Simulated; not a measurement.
## La3NbSe2O4F2: band-structure calculation (part 1 of 2)

- system: La3NbSe2O4F2 (Pnma, 48 atoms in the cell)
- method: DFT PBEsol, scalar-relativistic, plane waves, PAW, no spin polarisation

The structure derives from a Materials Project entry.

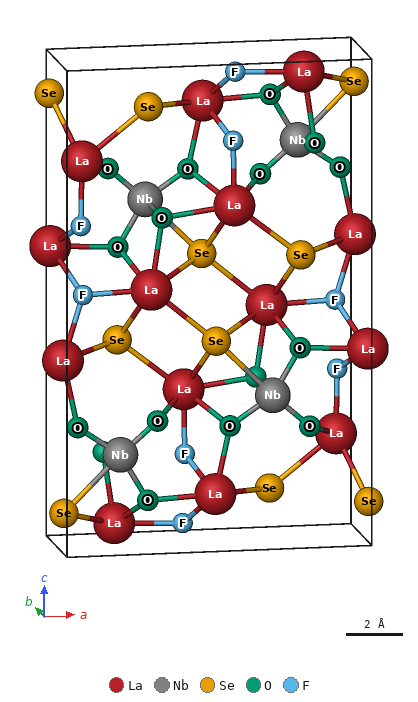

The structure (ball-and-stick view of the cell of the calculation, seen slightly off an axis). An atom can appear more than once, as a periodic image.

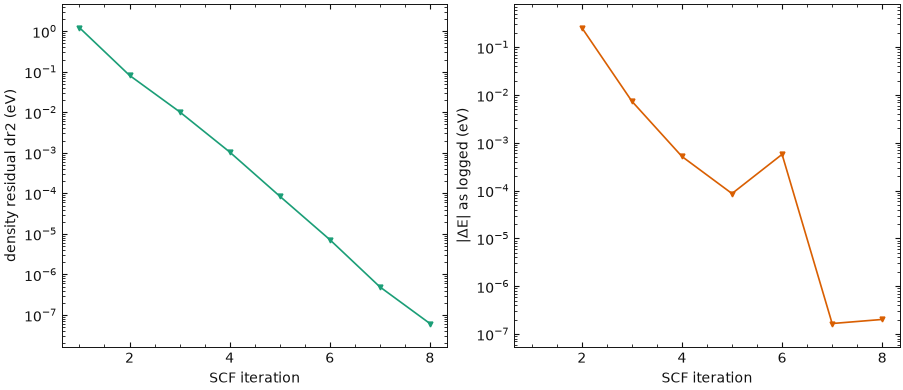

Convergence of the self-consistent field: density residual dr2 and size of the energy change against the SCF iteration. The residual falls at every step.

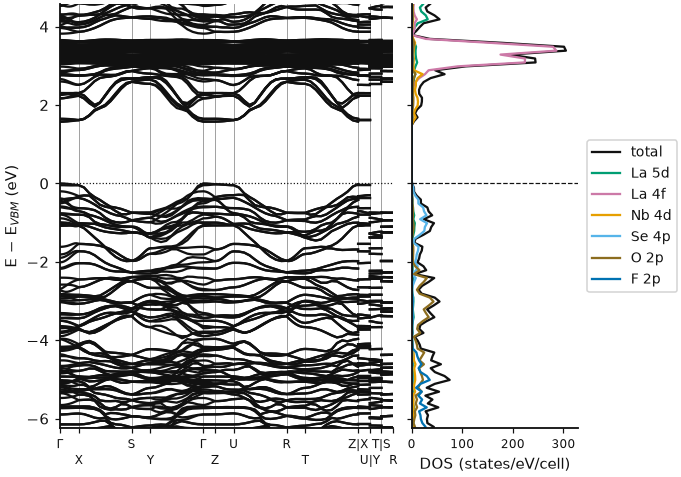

Band structure along Γ–X–S–Y–Γ–Z–U–R–T–Z|X–U|Y–T|S–R and density of states (projected on Löwdin-orthogonalised atomic shells), with energies from the valence-band top. There is a gap of 1.57 eV on this path, direct, at Γ.

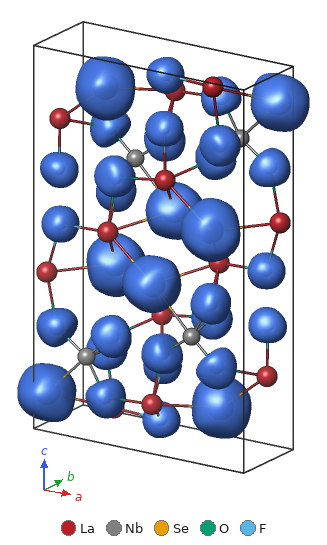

Isosurface of the electron localisation function at 0.65 (blue), seen at an oblique angle. Only the valence region is drawn (cores and ρ < 0.01 e/Å³ removed). Sticks mark near contacts. The outline is the cell set on symmetry axes. Along the contacts the grid gives the following. Nb–O (1.82 Å): the ELF peaks at about 0.80 in the valence shell of O, 0.5 Å from its nucleus, and drops to about 0.30 between the two atoms. La–F (2.39 Å): the ELF is about 0.25 at the midpoint and 0.10 at its lowest between the atoms. The fields are those of the smooth PAW valence density.

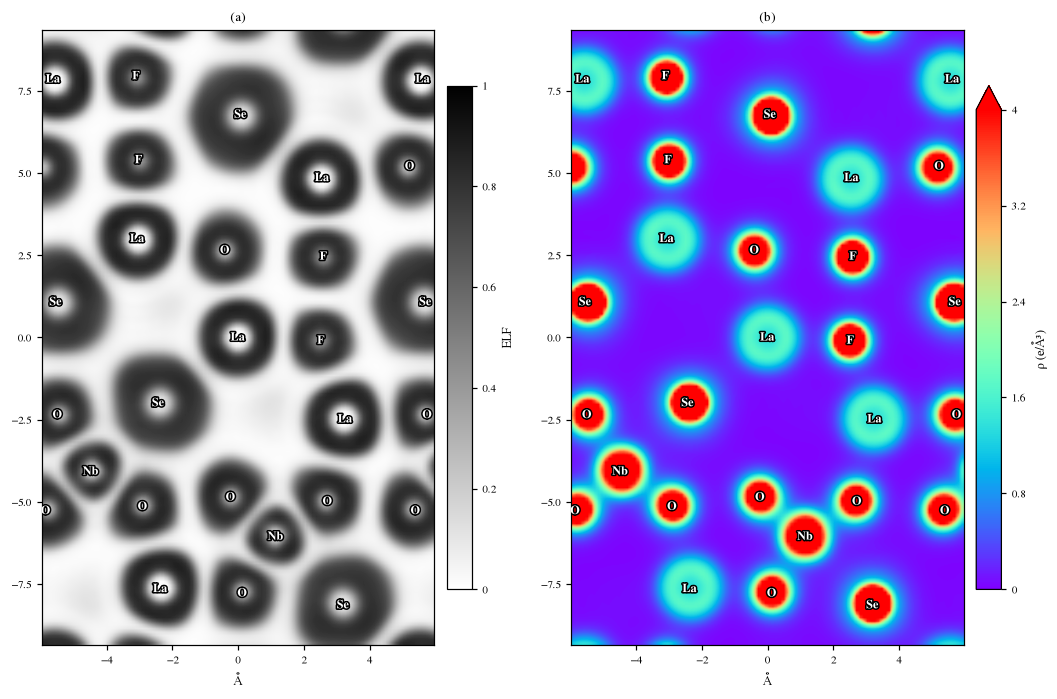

(a) ELF; (b) valence electron density on the (010) plane of the conventional cell. Nb–O (1.82 Å): the density is about 1.4 e/Å³ at the midpoint; the ELF peaks at about 0.80 in the valence shell of O, 0.5 Å from its nucleus, and drops to about 0.30 between the two atoms. La–F (2.39 Å): ρ at the midpoint is about 0.44 e/Å³, with its minimum of 0.37 e/Å³ about 1.3 Å from La; the ELF is about 0.25 at the midpoint and 0.10 at its lowest between the atoms. La–O (2.50 Å): ρ at the midpoint is about 0.39 e/Å³, with its minimum of 0.34 e/Å³ about 1.4 Å from La; the ELF is about 0.20 at the midpoint. Nb–Se (2.95 Å): the density is about 0.24 e/Å³ at the midpoint; the ELF peaks at about 0.80 in the valence shell of Se, 0.9 Å from its nucleus, and drops to about 0.15 between the two atoms, which marks ionic bonding with no shared pair. Nb–O (1.91 Å): ρ is about 1.1 e/Å³ halfway; the ELF peaks at about 0.80 in the valence shell of O, 0.5 Å from its nucleus, and drops to about 0.30 between the two atoms. Away from the nuclei the density in this plane falls to 0.02 e/Å³ at its lowest. The strong features right at La and Nb lie inside the PAW spheres (semicore, d or f shells) and say nothing about bonding.

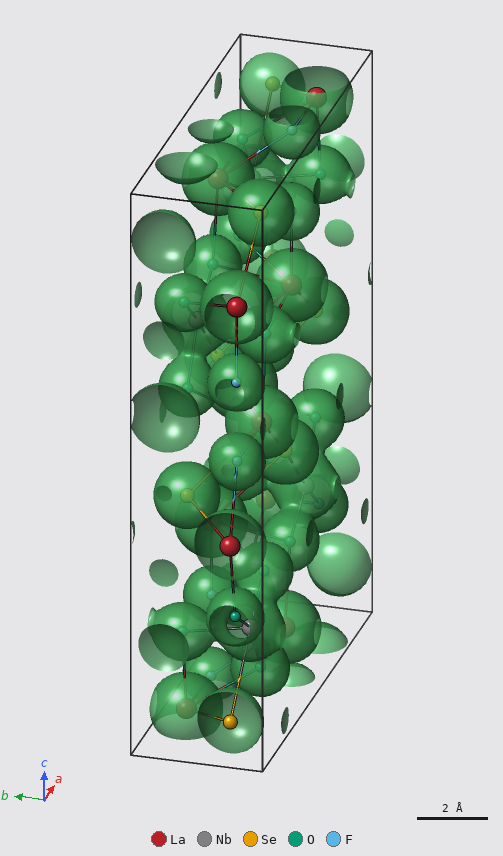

Isosurface of the valence pseudo-density at 0.6 e/Å³ (green), seen at an oblique angle. Sticks mark near contacts. The outline is the cell set on symmetry axes. At this value the density is joined into chains; it holds about 75 % of the electrons treated as valence (semicore included). It is pinched off along the La–F (2.39 Å), La–O (2.48 Å) and Nb–Se (2.95 Å) contacts. On the grid the lowest density along these lines, outside the cores, is 1.3 e/Å³ (Nb–O, 1.82 Å), 0.37 e/Å³ (La–F, 2.39 Å), 0.36 e/Å³ (La–O, 2.48 Å) and 0.23 e/Å³ (Nb–Se, 2.95 Å).

The input and output of the run follow.

### Input file
```yaml
crystal:
  lattice:
    - [11.2424123725, 0.0, 0.0]
    - [0.0, 3.973721043, 0.0]
    - [0.0, 0.0, 17.9837195111]
  atoms:
    - { symbol: La, position: [0.206018604, 0.75, 0.0317710529] }
    - { symbol: La, position: [0.9960516418, 0.75, 0.6065991621] }
    - { symbol: La, position: [0.293981396, 0.25, 0.5317710529] }
    - { symbol: La, position: [0.5662457417, 0.25, 0.6984995841] }
    - { symbol: La, position: [0.9337542583, 0.75, 0.1984995841] }
    - { symbol: La, position: [0.4960516418, 0.75, 0.8934008379] }
    - { symbol: La, position: [0.793981396, 0.25, 0.9682289471] }
    - { symbol: La, position: [0.0039483582, 0.25, 0.3934008379] }
    - { symbol: La, position: [0.4337542583, 0.75, 0.3015004159] }
    - { symbol: La, position: [0.0662457417, 0.25, 0.8015004159] }
    - { symbol: La, position: [0.706018604, 0.75, 0.4682289471] }
    - { symbol: La, position: [0.5039483582, 0.25, 0.1065991621] }
    - { symbol: Nb, position: [0.1924025004, 0.25, 0.1949279858] }
    - { symbol: Nb, position: [0.8075974996, 0.75, 0.8050720142] }
    - { symbol: Nb, position: [0.6924025004, 0.25, 0.3050720142] }
    - { symbol: Nb, position: [0.3075974996, 0.75, 0.6949279858] }
    - { symbol: Se, position: [0.2842018444, 0.25, 0.90844231] }
    - { symbol: Se, position: [0.493075704, 0.75, 0.5791526314] }
    - { symbol: Se, position: [0.993075704, 0.75, 0.9208473686] }
    - { symbol: Se, position: [0.7157981556, 0.75, 0.09155769] }
    - { symbol: Se, position: [0.2157981556, 0.75, 0.40844231] }
    - { symbol: Se, position: [0.006924296, 0.25, 0.0791526314] }
    - { symbol: Se, position: [0.7842018444, 0.25, 0.59155769] }
    - { symbol: Se, position: [0.506924296, 0.25, 0.4208473686] }
    - { symbol: O, position: [0.3294409774, 0.25, 0.6789666367] }
    - { symbol: O, position: [0.4479731071, 0.75, 0.7543386162] }
    - { symbol: O, position: [0.5520268929, 0.25, 0.2456613838] }
    - { symbol: O, position: [0.8294409774, 0.25, 0.8210333633] }
    - { symbol: O, position: [0.6859151103, 0.75, 0.7385745855] }
    - { symbol: O, position: [0.3140848897, 0.25, 0.2614254145] }
    - { symbol: O, position: [0.7176821488, 0.75, 0.900847723] }
    - { symbol: O, position: [0.2176821488, 0.75, 0.599152277] }
    - { symbol: O, position: [0.8140848897, 0.25, 0.2385745855] }
    - { symbol: O, position: [0.7823178512, 0.25, 0.400847723] }
    - { symbol: O, position: [0.1859151103, 0.75, 0.7614254145] }
    - { symbol: O, position: [0.6705590226, 0.75, 0.3210333633] }
    - { symbol: O, position: [0.9479731071, 0.75, 0.7456613838] }
    - { symbol: O, position: [0.2823178512, 0.25, 0.099152277] }
    - { symbol: O, position: [0.1705590226, 0.75, 0.1789666367] }
    - { symbol: O, position: [0.0520268929, 0.25, 0.2543386162] }
    - { symbol: F, position: [0.9307465011, 0.75, 0.4736085166] }
    - { symbol: F, position: [0.0692534989, 0.25, 0.5263914834] }
    - { symbol: F, position: [0.5692534989, 0.25, 0.9736085166] }
    - { symbol: F, position: [0.4307465011, 0.75, 0.0263914834] }
    - { symbol: F, position: [0.5622981605, 0.25, 0.8316015868] }
    - { symbol: F, position: [0.9377018395, 0.75, 0.3316015868] }
    - { symbol: F, position: [0.4377018395, 0.75, 0.1683984132] }
    - { symbol: F, position: [0.0622981605, 0.25, 0.6683984132] }
basis:
  ecutwfc: 420
kpoints:
  mp_grid: { grid: [4, 8, 2] }
  band_path:
    path:
      - [[0.0, 0.0, 0.0], [0.5, 0.0, 0.0], [0.5, 0.5, 0.0], [0.0, 0.5, 0.0], [0.0, 0.0, 0.0], [0.0, 0.0, 0.5], [0.5, 0.0, 0.5], [0.5, 0.5, 0.5], [0.0, 0.5, 0.5], [0.0, 0.0, 0.5]]
      - [[0.5, 0.0, 0.0], [0.5, 0.0, 0.5]]
      - [[0.0, 0.5, 0.0], [0.0, 0.5, 0.5]]
      - [[0.5, 0.5, 0.0], [0.5, 0.5, 0.5]]
    npoints: 10
hamiltonian:
  xc: pbesol
scf:
  occupations: { method: gaussian, width: 0.02 }
  n_extra_bands: 120
output:
  forces: true
  stress: true
  eigenvalues: true
  populations: true
  dos: { projected: true, de: 0.02, nscf_kmesh: { grid: [6, 12, 3] } }
  bader: false
  write_density: true
  write_potential: true
  elf: true
  volumetric_format: npy
```

Launched with:
```bash
dft run input.yaml --threads 8 --pin off --max-ram 22528MiB --backend cpu --events-out ev --progress --plain --runs-dir out
```

### Output
```
La: projections on atomic orbitals take those of the free atom [Kr 4d10] 4f0 5s2 5p6 5d1 6s2, of charge +0.00 (hamiltonian.pseudopotentials.projection_atoms); the dataset's partial waves leave at most 1.9e-5 of an orbital's norm unspanned inside its sphere
scf.n_extra_bands = 120 over 232 filled bands (N_el = 464.0): the run solves 352 bands
Engine: dft, x86_64-unknown-linux-gnu
Pseudopotentials: kind: paw
Pseudopotential: La, paw, valence charge 11, recommended cutoff 420 eV (normal), La.paw
Pseudopotential: Nb, paw, valence charge 13, recommended cutoff 420 eV (normal), Nb.paw
Pseudopotential: Se, paw, valence charge 16, recommended cutoff 420 eV (normal), Se.paw
Pseudopotential: O, paw, valence charge 6, recommended cutoff 420 eV (normal), O.paw
Pseudopotential: F, paw, valence charge 7, recommended cutoff 420 eV (normal), F.paw
Functional definition: PBEsol
  exchange = pbesol_x
  correlation = pbesol_c
Crystal: 48 atoms, lattice volume = 803.408 Å³
Basis set: ecut = 420 eV, 15697 PW (Γ), exchange–correlation on 160×54×250 points (8 copies of the dense FFT grid, shifted against one another)
Bands: 352, of which v1, the nominal top of the filled ones, is band 232 counted from 1 (231 counted from 0)
Symmetry: 8 space group operations
Space group: Pnma (ITA 62), of the structure as read, at distance tolerance 9.3e-5 Å
k-points: 30 of 64
Non-local potential: La, projectors of the file, l = 0: 3, l = 1: 2, l = 2: 2, l = 3: 3
Non-local potential: Nb, projectors of the file, l = 0: 3, l = 1: 2, l = 2: 2, l = 3: 1
Non-local potential: Se, projectors of the file, l = 0: 2, l = 1: 2, l = 2: 3, l = 3: 1
Non-local potential: O, projectors of the file, l = 0: 2, l = 1: 2, l = 2: 1
Non-local potential: F, projectors of the file, l = 0: 2, l = 1: 2, l = 2: 1
PAW form: soft (Blöchl's): semilocal exchange-correlation on the pseudo side does not see the compensation charge
PAW frozen core: La, regenerated for the run's functional, and the local potential with it (the file was generated under x = pbe(κ = 0.804, μ = 0.2195149727645171), c = pbe(β = 0.06672455060314922))
PAW frozen core: Nb, regenerated for the run's functional, and the local potential with it (the file was generated under x = pbe(κ = 0.804, μ = 0.2195149727645171), c = pbe(β = 0.06672455060314922))
PAW frozen core: Se, regenerated for the run's functional, and the local potential with it (the file was generated under x = pbe(κ = 0.804, μ = 0.2195149727645171), c = pbe(β = 0.06672455060314922))
PAW frozen core: O, regenerated for the run's functional, and the local potential with it (the file was generated under x = pbe(κ = 0.804, μ = 0.2195149727645171), c = pbe(β = 0.06672455060314922))
PAW frozen core: F, regenerated for the run's functional, and the local potential with it (the file was generated under x = pbe(κ = 0.804, μ = 0.2195149727645171), c = pbe(β = 0.06672455060314922))
PAW one-centre angular grid: La, 590 points (default); XC on 64 Gauss nodes
PAW one-centre angular grid: Nb, 590 points (default); XC on 64 Gauss nodes
PAW one-centre angular grid: Se, 590 points (default); XC on 64 Gauss nodes
PAW one-centre angular grid: O, 110 points (default); XC on 64 Gauss nodes
PAW one-centre angular grid: F, 110 points (default); XC on 64 Gauss nodes
Initial density: superposition of atomic densities (neutral atoms: chi_scale 0, normalization atom), corrected by the library's trained network
Initial wavefunctions: pseudopotential atomic-orbital guess
Functional: x = pbesol(κ = 0.804, μ = 0.12345679012345678), c = pbesol(β = 0.046)
SCF iter   1: F=—  HF=-150774.888135 eV  |F-HF|=—  |Δ(HF+E_count)|=         —  Δρ=1.36e-2  dr2=1.22e0  ethr=1.77e-3  ⟨swp⟩=6.0  Hψ=35418  notcnv=0  defer=720
preconditioner: auto → Resta (q_TF=auto, 2.490 Å⁻¹)  ε∞=4.9  [insulator: Δε(μ)=1.689 eV  Ē_g=11.752 eV  σ=0.020 eV  W_gap=1.00  n_scr=224 (ndim 8)  ℏωp=23.3 eV  f_vac=0.009  D(μ)=0.00/eV (n_scr^D=0)  ε∞_Penn≈4.9]
SCF iter   2: F=—  HF=-150774.632514 eV  |F-HF|=—  |Δ(HF+E_count)|=   2.56e-1  Δρ=3.09e-3  dr2=8.15e-2  ethr=2.62e-4  ⟨swp⟩=2.1  Hψ=17182  notcnv=0  defer=3160
SCF iter   3: F=—  HF=-150774.625101 eV  |F-HF|=—  |Δ(HF+E_count)|=   7.41e-3  Δρ=1.15e-3  dr2=1.03e-2  ethr=1.76e-5  ⟨swp⟩=2.3  Hψ=12272  notcnv=0  defer=3372
SCF iter   4: F=—  HF=-150774.625619 eV  |F-HF|=—  |Δ(HF+E_count)|=   5.18e-4  Δρ=3.81e-4  dr2=1.05e-3  ethr=2.21e-6  ⟨swp⟩=2.3  Hψ=12066  notcnv=0  defer=3372
SCF iter   5: F=—  HF=-150774.625532 eV  |F-HF|=—  |Δ(HF+E_count)|=   8.68e-5  Δρ=9.51e-5  dr2=8.55e-5  ethr=2.26e-7  ⟨swp⟩=2.0  Hψ=13943  notcnv=0  defer=3372
SCF iter   6: F=—  HF=-150774.624958 eV  |F-HF|=—  |Δ(HF+E_count)|=   5.74e-4  Δρ=3.08e-5  dr2=7.25e-6  ethr=1.84e-8  ⟨swp⟩=2.0  Hψ=15360  notcnv=0  defer=3372
SCF iter   7: F=—  HF=-150774.624958 eV  |F-HF|=—  |Δ(HF+E_count)|=   1.66e-7  Δρ=7.95e-6  dr2=4.96e-7  ethr=1.56e-9  ⟨swp⟩=2.0  Hψ=14143  notcnv=0  defer=3372
SCF iter   8: F=-150774.624958 eV  HF=-150774.624958 eV  |F-HF|=2.61e-8  |Δ(HF+E_count)|=   2.02e-7  Δρ=2.71e-6  dr2=6.18e-8  ethr=2.16e-11  ⟨swp⟩=15.3  Hψ=92899  notcnv=0
SCF 1 converged in 8 iterations: F = -150774.624958 eV  dr2 = 6.18e-8
  greatest PAW one-centre occupation: 1.000 electrons in one spin orbital (limit 2), on the Se atom at site 23 (counted from 0), in its partial waves of l = 2
NSCF: frozen V_eff on 124 k-points
NSCF: frozen V_eff on 56 k-points
SCF converged after 8 iterations
Free energy (F): -150774.624958 eV
Harris-Foulkes:  -150774.624958 eV  (|F-HF|=2.61e-8)
Internal energy: -150774.624958 eV  (E = F + TS)
E sigma→0 (E₀):  -150774.624958 eV
Fermi energy:    11.337579 eV
--- Per-component energies (eV) ---
  E_band       = -3678.953001
  E_kinetic    = 9292.100418
  E_local      = -36425.466108  (includes V_loc(G=0)·N_el)
  E_nonlocal   = -1744.798072
  E_hartree    = 15748.540924
  E_xc         = -4998.010423
  E_vxc        = -5732.947349  (∫ρ·V_xc dr)
  E_paw        = -94941.315364  (= ΣΔE_a)
  E_vpaw       = -564.969087  (= ΣTr[D̂ρ^β])
  E_aug_tail   = 0.050443  (compensation charges beyond the density's cutoff)
  E_ewald      = -37717.487477
  E_core_change = 11.760700  (= ΣΔE_core)
  E_smearing   = -0.000000  (= −TS)
  E_closure    = -0.000000  (closes the sum)
  Σ components = -150774.624958   (vs F -150774.624958, Δ=0.00e0)
--- Forces (eV/Å), atoms counted from 1 ---
  atom   1  La    -0.00209317    -0.00000000    -0.00140123
  atom   2  La    -0.00333273     0.00000000    -0.00260353
  atom   3  La     0.00209317    -0.00000000    -0.00140123
  atom   4  La     0.00061103    -0.00000000    -0.00102453
  atom   5  La    -0.00061103     0.00000000    -0.00102453
  atom   6  La    -0.00333273     0.00000000     0.00260353
  atom   7  La     0.00209317    -0.00000000     0.00140123
  atom   8  La     0.00333273    -0.00000000     0.00260353
  atom   9  La    -0.00061103     0.00000000     0.00102453
  atom  10  La     0.00061103    -0.00000000     0.00102453
  atom  11  La    -0.00209317    -0.00000000     0.00140123
  atom  12  La     0.00333273    -0.00000000    -0.00260353
  atom  13  Nb    -0.00075827    -0.00000000     0.00102524
  atom  14  Nb     0.00075827    -0.00000000    -0.00102524
  atom  15  Nb    -0.00075827    -0.00000000    -0.00102524
  atom  16  Nb     0.00075827    -0.00000000     0.00102524
  atom  17  Se    -0.00008834     0.00000000     0.00006583
  atom  18  Se     0.00008674     0.00000000    -0.00053122
  atom  19  Se     0.00008674     0.00000000     0.00053122
  atom  20  Se     0.00008834     0.00000000    -0.00006583
  atom  21  Se     0.00008834     0.00000000     0.00006583
  atom  22  Se    -0.00008674     0.00000000    -0.00053122
  atom  23  Se    -0.00008834     0.00000000    -0.00006583
  atom  24  Se    -0.00008674     0.00000000     0.00053122
  atom  25  O     -0.00114172     0.00000000     0.00169149
  atom  26  O     -0.00064858     0.00000000     0.00307660
  atom  27  O      0.00064858     0.00000000    -0.00307660
  atom  28  O     -0.00114172     0.00000000    -0.00169149
  atom  29  O     -0.00025296     0.00000000     0.00207961
  atom  30  O      0.00025296     0.00000000    -0.00207961
  atom  31  O      0.00106341    -0.00000000    -0.00127482
  atom  32  O      0.00106341    -0.00000000     0.00127482
  atom  33  O      0.00025296     0.00000000     0.00207961
  atom  34  O     -0.00106341    -0.00000000    -0.00127482
  atom  35  O     -0.00025296     0.00000000    -0.00207961
  atom  36  O      0.00114172     0.00000000    -0.00169149
  atom  37  O     -0.00064858     0.00000000    -0.00307660
  atom  38  O     -0.00106341    -0.00000000     0.00127482
  atom  39  O      0.00114172     0.00000000     0.00169149
  atom  40  O      0.00064858     0.00000000     0.00307660
  atom  41  F      0.00134394     0.00000000     0.00106836
  atom  42  F     -0.00134394     0.00000000    -0.00106836
  atom  43  F     -0.00134394     0.00000000     0.00106836
  atom  44  F      0.00134394     0.00000000    -0.00106836
  atom  45  F      0.00162054     0.00000000    -0.00233895
```

Timing: the PBEsol single point behind this (48 atoms in its input) needed 16 min of wall time on 8 threads of Intel Xeon at 2.5 GHz (Skylake/Cascade Lake), with a peak memory of 17 GiB. The host was shared, and the program was a development build.
